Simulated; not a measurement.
## NiSi$_{2}$: single-point calculation

- system: NiSi$_{2}$ (slab, 12 atoms in the cell)
- method: DFT, PBEsol, plane waves, PAW, Ueff = 40 eV on Ni d, no spin polarisation

The structure derives from an entry of the Crystallography Open Database. Some settings of this run were made unusual or wrong on purpose.

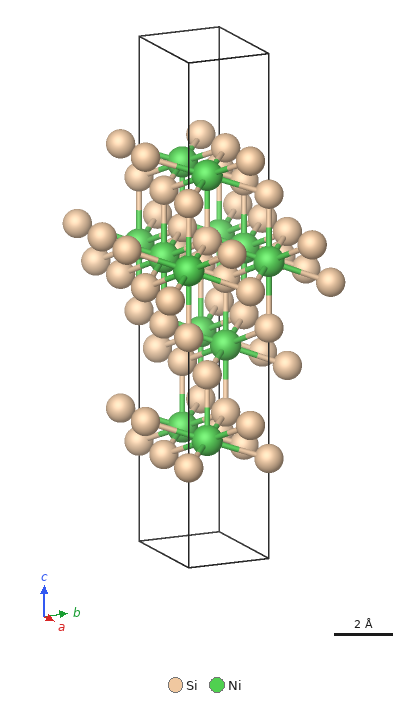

*The structure (ball-and-stick view of the 2 × 1 repeat of the cell, with the vacuum cut short, seen slightly off an axis; bonded neighbours outside the cell are drawn too). An atom can appear more than once, as a periodic image.*

Input file
```yaml
crystal:
  lattice:
    - [3.8123023511, 0.0, 0.0]
    - [-1.9061511756, 3.301550683, 0.0]
    - [0.0, 0.0, 25.8945614231]
  atoms:
    - { symbol: Si, position: [0.0, 0.0, 0.2939456595] }
    - { symbol: Ni, position: [0.6666666667, 0.3333333333, 0.3208245108] }
    - { symbol: Si, position: [0.3333333333, 0.6666666667, 0.3488144824] }
    - { symbol: Si, position: [0.6666666667, 0.3333333333, 0.4094902258] }
    - { symbol: Ni, position: [0.3333333333, 0.6666666667, 0.4395712727] }
    - { symbol: Si, position: [0.0, 0.0, 0.4703089034] }
    - { symbol: Si, position: [0.3333333333, 0.6666666667, 0.5296910957] }
    - { symbol: Ni, position: [0.0, 0.0, 0.5604287261] }
    - { symbol: Si, position: [0.6666666667, 0.3333333333, 0.5905097738] }
    - { symbol: Si, position: [0.0, 0.0, 0.6511855175] }
    - { symbol: Ni, position: [0.6666666667, 0.3333333333, 0.6791754905] }
    - { symbol: Si, position: [0.3333333333, 0.6666666667, 0.7060543418] }
basis:
  ecutwfc: 420
kpoints:
  mp_grid: { grid: [9, 9, 1] }
hamiltonian:
  xc: pbesol
  hubbard: { sites: [{ species: Ni, l: d, u_eff: 40.0 }] }
scf:
  occupations: { method: gaussian, width: 0.1 }
  max_iter: 50
output:
  forces: true
  eigenvalues: true
efield:
  axis: 3
  dipole_correction: true
  ramp_width: 0.04
```

Run on 2 threads of Arm Neoverse V1, 24 GiB of memory available, shared host.

Run as:
```bash
dft run input.yaml --threads 2 --pin off --max-ram 5120MiB --backend cpu --events-out ev --progress --plain --runs-dir out
```

Log
```
Si: projections on atomic orbitals take those of the free atom [Ne] 3s2 3p2, of charge +0.00 (hamiltonian.pseudopotentials.projection_atoms); the dataset's partial waves leave at most 6.1e-8 of an orbital's norm unspanned inside its sphere
Ni: projections on atomic orbitals take those of the free atom [Ne] 3s2 3p6 3d8 4s2, of charge +0.00 (hamiltonian.pseudopotentials.projection_atoms); the dataset's partial waves leave at most 1.6e-6 of an orbital's norm unspanned inside its sphere
Engine: dft, aarch64-unknown-linux-gnu
Pseudopotentials: kind: paw
Pseudopotential: Si, paw, valence charge 4, recommended cutoff 420 eV (normal), Si.paw
Pseudopotential: Ni, paw, valence charge 18, recommended cutoff 420 eV (normal), Ni.paw
Functional definition: PBEsol
  exchange = pbesol_x
  correlation = pbesol_c
Crystal: 12 atoms, lattice volume = 325.922 Å³
Basis set: ecut = 420 eV, 6375 PW (Γ), exchange–correlation on 54×54×360 points (8 copies of the dense FFT grid, shifted against one another)
Bands: 64, of which v1, the nominal top of the filled ones, is band 52 counted from 1 (51 counted from 0)
Symmetry: 6 space group operations
k-points: 12 of 81 (time reversal used)
Non-local potential: Si, projectors of the file, l = 0: 2, l = 1: 2, l = 2: 2
Non-local potential: Ni, projectors of the file, l = 0: 3, l = 1: 2, l = 2: 3, l = 3: 1
PAW form: soft (Blöchl's): semilocal exchange-correlation on the pseudo side does not see the compensation charge
PAW frozen core: Si, regenerated for the run's functional, and the local potential with it (the file was generated under x = pbe(κ = 0.804, μ = 0.2195149727645171), c = pbe(β = 0.06672455060314922))
PAW frozen core: Ni, regenerated for the run's functional, and the local potential with it (the file was generated under x = pbe(κ = 0.804, μ = 0.2195149727645171), c = pbe(β = 0.06672455060314922))
PAW one-centre angular grid: Si, 110 points (default); XC on 64 Gauss nodes
PAW one-centre angular grid: Ni, 590 points (default); XC on 64 Gauss nodes
Initial density: superposition of atomic densities (neutral atoms: chi_scale 0, normalization atom)
Initial wavefunctions: pseudopotential atomic-orbital guess
Functional: x = pbesol(κ = 0.804, μ = 0.12345679012345678), c = pbesol(β = 0.046)
SCF iter   1: F=—  HF=-28153.652774 eV  |F-HF|=—  |Δ(HF+E_count)|=         —  Δρ=1.81e-1  dr2=1.04e2  ethr=3.10e-3  p=-0.000 e·Å  D=-2.02e-12 V/Å  ΔV_dip=0.00 eV  dr2_dipole=2.48e-6  V_vac-E_F(+/−)=8.19/8.19 eV  ⟨swp⟩=9.4  Hψ=3807  notcnv=0  defer=10
efield: sawtooth ramp at fractional position 0.9800 (placed from the atoms, in the widest stretch of the axis that holds none; the zero of the levels goes with the place), width 0.0400; the density the first Hamiltonian is built on has a dipole p = -0.000 e·Å; the dipole correction subtracts the counter field D = -2.02e-12 V/Å, which shifts the + side's vacuum level by +0.00 eV against the − side's; the planar-averaged density in the ramp window peaks in size at 7.6e-6 e/Å³
preconditioner: auto → LDOS  [metal: Δε(μ)=0.085 eV  Ē_g=13.882 eV  σ=0.100 eV  W_gap=0.43  n_scr=72 (ndim 8)  ℏωp=17.5 eV  f_vac=0.456  D(μ)=5.17/eV (n_scr^D=12)  β→1.0]
SCF iter   2: F=—  HF=-28234.651078 eV  |F-HF|=—  |Δ(HF+E_count)|=    8.10e1  Δρ=4.52e-1  dr2=3.86e2  ethr=3.10e-3  p=0.000 e·Å  D=6.16e-6 V/Å  ΔV_dip=-0.00 eV  dr2_dipole=5.25e-5  V_vac-E_F(+/−)=3.69/3.69 eV  ⟨swp⟩=7.7  Hψ=2934  notcnv=0  defer=73  recentre
SCF iter   3: F=—  HF=-28148.786966 eV  |F-HF|=—  |Δ(HF+E_count)|=    8.59e1  Δρ=9.57e-2  dr2=2.68e1  ethr=3.10e-3  p=0.000 e·Å  D=3.07e-5 V/Å  ΔV_dip=-0.00 eV  dr2_dipole=5.62e-7  V_vac-E_F(+/−)=6.66/6.66 eV  ⟨swp⟩=5.9  Hψ=2961  notcnv=0  defer=59
SCF iter   4: F=—  HF=-28145.534862 eV  |F-HF|=—  |Δ(HF+E_count)|=    3.25e0  Δρ=1.13e-2  dr2=3.69e-1  ethr=3.10e-3  p=0.000 e·Å  D=2.80e-5 V/Å  ΔV_dip=-0.00 eV  dr2_dipole=2.18e-6  V_vac-E_F(+/−)=5.15/5.15 eV  ⟨swp⟩=4.2  Hψ=1861  notcnv=0  defer=66
SCF iter   5: F=—  HF=-28145.478366 eV  |F-HF|=—  |Δ(HF+E_count)|=   5.65e-2  Δρ=8.34e-3  dr2=1.51e-1  ethr=3.55e-4  p=0.000 e·Å  D=1.26e-5 V/Å  ΔV_dip=-0.00 eV  dr2_dipole=1.27e-5  V_vac-E_F(+/−)=4.88/4.88 eV  ⟨swp⟩=2.9  Hψ=1689  notcnv=0  defer=72
SCF iter   6: F=—  HF=-28145.443921 eV  |F-HF|=—  |Δ(HF+E_count)|=   3.44e-2  Δρ=2.11e-3  dr2=9.04e-3  ethr=1.45e-4  p=0.000 e·Å  D=1.18e-6 V/Å  ΔV_dip=-0.00 eV  dr2_dipole=3.34e-8  V_vac-E_F(+/−)=4.86/4.86 eV  ⟨swp⟩=2.1  Hψ=1273  notcnv=0  defer=72
SCF iter   7: F=—  HF=-28145.442239 eV  |F-HF|=—  |Δ(HF+E_count)|=   1.68e-3  Δρ=4.00e-4  dr2=3.98e-4  ethr=8.70e-6  p=0.000 e·Å  D=8.00e-7 V/Å  ΔV_dip=-0.00 eV  dr2_dipole=6.62e-8  V_vac-E_F(+/−)=4.84/4.84 eV  ⟨swp⟩=3.2  Hψ=1465  notcnv=0  defer=72
SCF iter   8: F=—  HF=-28145.442206 eV  |F-HF|=—  |Δ(HF+E_count)|=   3.26e-5  Δρ=1.50e-4  dr2=5.33e-5  ethr=3.82e-7  p=-0.000 e·Å  D=-9.07e-7 V/Å  ΔV_dip=0.00 eV  dr2_dipole=5.53e-7  V_vac-E_F(+/−)=4.84/4.84 eV  ⟨swp⟩=2.2  Hψ=1308  notcnv=0  defer=72
SCF iter   9: F=—  HF=-28145.442254 eV  |F-HF|=—  |Δ(HF+E_count)|=   4.81e-5  Δρ=7.90e-5  dr2=1.62e-5  ethr=5.13e-8  p=0.000 e·Å  D=2.39e-6 V/Å  ΔV_dip=-0.00 eV  dr2_dipole=1.70e-6  V_vac-E_F(+/−)=4.84/4.84 eV  ⟨swp⟩=3.2  Hψ=1695  notcnv=0  defer=72
SCF iter  10: F=—  HF=-28145.442251 eV  |F-HF|=—  |Δ(HF+E_count)|=   3.26e-6  Δρ=1.90e-5  dr2=7.83e-7  ethr=1.55e-8  p=-0.000 e·Å  D=-4.26e-7 V/Å  ΔV_dip=0.00 eV  dr2_dipole=3.88e-8  V_vac-E_F(+/−)=4.84/4.84 eV  ⟨swp⟩=2.1  Hψ=1255  notcnv=0  defer=72
SCF iter  11: F=-28145.442251 eV  HF=-28145.442251 eV  |F-HF|=2.32e-9  |Δ(HF+E_count)|=   1.14e-7  Δρ=3.26e-6  dr2=2.49e-8  ethr=9.62e-11  p=0.000 e·Å  D=2.41e-7 V/Å  ΔV_dip=-0.00 eV  dr2_dipole=2.97e-10  V_vac-E_F(+/−)=4.84/4.84 eV  ⟨swp⟩=19.2  Hψ=5524  notcnv=0
SCF 1 converged in 11 iterations: F = -28145.442251 eV  dr2 = 2.49e-8
  greatest PAW one-centre occupation: 1.010 electrons in one spin orbital (limit 2), on the Ni atom at site 10 (counted from 0), in its partial waves of l = 1
```

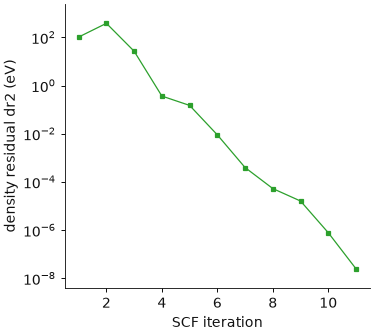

*Convergence of the self-consistent field: density residual dr2 against the SCF iteration.*

The residual comes down, with one marked jump up, by a factor of about 4, at step 2.

```
SCF converged after 11 iterations
Free energy (F): -28145.442251 eV
Harris-Foulkes:  -28145.442251 eV  (|F-HF|=2.32e-9)
Internal energy: -28145.427669 eV  (E = F + TS)
E sigma→0 (E₀):  -28145.434960 eV
Entropy (-TS):   -0.014582 eV (-1.215 meV/atom)
Fermi energy:    3.241409 eV
Dipole field:    D = 0.000018 V/Å  (p = 0.000033 e·Å, saw-weighted, corrected)
Work function:   Φ+ = 4.8413 eV   Φ− = 4.8417 eV
Levels:          The Fermi level and band energies are counted from a zero that moves with the ramp; work functions are not
--- Per-component energies (eV) ---
  E_band       = -2430.122274
  E_kinetic    = 1533.825823
  E_local      = -114942.483149  (includes V_loc(G=0)·N_el)
  E_nonlocal   = 2950.981070
  E_hartree    = 55966.131851
  E_xc         = -775.662664
  E_vxc        = -812.644480  (∫ρ·V_xc dr)
  E_hubbard    = 27.596187  (on-site DFT+U / exact-exchange correction)
  E_vhub       = -716.121496  (the Hubbard potential's part of the band-sum identity)
  E_paw        = -10518.268603  (= ΣΔE_a)
  E_vpaw       = -2375.935522  (= ΣTr[D̂ρ^β])
  E_aug_tail   = 0.002069  (compensation charges beyond the density's cutoff)
  E_efield     = 0.000000  (sawtooth field / dipole correction)
  E_vefield    = 0.000000  (∫n·V_field dr)
  E_ewald      = 37611.408106
  E_core_change = 1.041641  (= ΣΔE_core)
  E_smearing   = -0.014582  (= −TS)
  E_closure    = 0.000000  (closes the sum)
  Σ components = -28145.442251   (vs F -28145.442251, Δ=0.00e0)
--- Forces (eV/Å), atoms counted from 1 ---
  atom   1  Si     0.00000000    -0.00000000     0.02500942
  atom   2  Ni    -0.00000000    -0.00000000    -0.68952577
  atom   3  Si    -0.00000000    -0.00000000    -0.38934113
  atom   4  Si     0.00000000    -0.00000000     0.19392731
  atom   5  Ni    -0.00000000    -0.00000000    -0.12668268
  atom   6  Si     0.00000000     0.00000000     0.23198275
  atom   7  Si    -0.00000000    -0.00000000    -0.23197327
  atom   8  Ni     0.00000000     0.00000000     0.12668282
  atom   9  Si    -0.00000000     0.00000000    -0.19392592
  atom  10  Si     0.00000000     0.00000000     0.38934078
  atom  11  Ni     0.00000000     0.00000000     0.68952757
  atom  12  Si     0.00000000     0.00000000    -0.02501361
  max |Σ_I F_I| component: 8.28e-6 eV/Å
--- Band table (eV; the first three rows and the last of 12) ---
  k-point 0: bands = ["-90.8033", "-90.8033", "-90.5569", "-90.5568", "-51.6699", "-51.6688", "-51.6645", "-51.6645", "-51.6643", "-51.6643", "-51.4471", "-51.4471", "-51.4471", "-51.4471", "-51.3629", "-51.3629", "-10.8845", "-10.8294", "-10.8294", "-10.7721", "-10.7372", "-10.7372", "-10.5230", "-10.5207", "-10.5207", "-10.5205", "-10.5205", "-10.2674", "-10.2307", "-10.2307", "-10.1786", "-10.1786", "-9.9280", "-9.9280", "-9.9247", "-9.9247", "-9.4062", "-8.6993", "-7.5003", "-5.4323", "-4.1208", "-2.0048", "0.1535", "2.2388", "3.1871", "3.1871", "3.6737", "3.6737", "4.2770", "4.2770", "4.4233", "4.6284", "5.0858", "5.0858", "5.1984", "5.3278", "5.3278", "5.6331", "5.6761", "5.9333", "5.9333", "6.9160", "6.9160", "7.1280"]
  k-point 1: bands = ["-90.8034", "-90.8033", "-90.5569", "-90.5569", "-51.6699", "-51.6688", "-51.6647", "-51.6646", "-51.6645", "-51.6643", "-51.4474", "-51.4473", "-51.4472", "-51.4471", "-51.3629", "-51.3629", "-10.8391", "-10.8257", "-10.8052", "-10.7556", "-10.7208", "-10.7161", "-10.5417", "-10.5391", "-10.5000", "-10.4969", "-10.4862", "-10.3149", "-10.2834", "-10.2311", "-10.2200", "-10.1588", "-10.0216", "-10.0152", "-9.9114", "-9.9078", "-9.2371", "-8.5312", "-7.3268", "-5.3353", "-3.9464", "-1.8491", "0.2699", "1.6063", "1.9858", "2.3222", "2.4546", "2.9834", "3.0591", "3.9520", "3.9643", "4.1376", "4.2898", "4.9314", "5.1705", "5.4337", "5.5633", "5.8862", "6.1990", "6.5851", "6.9479", "7.2264", "7.3306", "7.5517"]
  k-point 2: bands = ["-90.8036", "-90.8034", "-90.5570", "-90.5570", "-51.6698", "-51.6688", "-51.6653", "-51.6651", "-51.6647", "-51.6645", "-51.4480", "-51.4479", "-51.4474", "-51.4473", "-51.3629", "-51.3628", "-10.8449", "-10.8007", "-10.7694", "-10.7470", "-10.6780", "-10.6556", "-10.5909", "-10.5797", "-10.5598", "-10.4386", "-10.4319", "-10.4311", "-10.3401", "-10.2614", "-10.1845", "-10.1634", "-10.1089", "-10.0896", "-9.8671", "-9.8628", "-8.7106", "-8.0437", "-6.8511", "-5.0397", "-3.4836", "-1.5552", "-0.4781", "-0.1221", "0.7652", "0.9675", "1.2714", "1.9384", "2.1308", "2.7860", "2.9362", "3.0827", "3.8340", "4.0625", "4.3015", "5.0817", "6.0545", "6.2100", "6.6187", "7.0852", "7.1059", "7.3237", "7.9866", "8.1786"]
  k-point 11: bands = ["-90.8035", "-90.8034", "-90.5569", "-90.5569", "-51.6692", "-51.6691", "-51.6659", "-51.6658", "-51.6657", "-51.6655", "-51.4486", "-51.4485", "-51.4484", "-51.4484", "-51.3627", "-51.3626", "-10.8549", "-10.8080", "-10.8079", "-10.7270", "-10.7205", "-10.7205", "-10.6926", "-10.5803", "-10.4592", "-10.4592", "-10.4284", "-10.4284", "-10.4135", "-10.4135", "-10.2474", "-10.2473", "-10.0556", "-10.0319", "-9.8914", "-9.8913", "-4.5955", "-4.4564", "-4.4564", "-4.1346", "-4.1160", "-4.1160", "-3.4338", "-3.4337", "-1.6238", "-1.2838", "-1.2838", "-0.8621", "0.5011", "0.5011", "1.8307", "2.5755", "2.5755", "2.6503", "4.9774", "4.9774", "5.2283", "6.5767", "6.5767", "7.9920", "8.3106", "8.3106", "8.7524", "9.9944"]
Occupation matrices written to [file]
```

What the run reported

- outcome: converged
- electrons treated: 104
- free energy: −28145.4423 eV
- Fermi energy: 3.241 eV
- gap on the k-point mesh: none (metallic)
- largest force (length of the vector): 0.690 eV/Å
- wall time: 26 s (CPU time 51 s)
- peak memory: 0.7 GiB

Diagnosis

A setting was made wrong on purpose: an enormous or negative U (`hamiltonian.hubbard`). Such a U drives the occupations to unphysical values. The run converged all the same; its numbers are those of the faulty input and shouldn't be used.
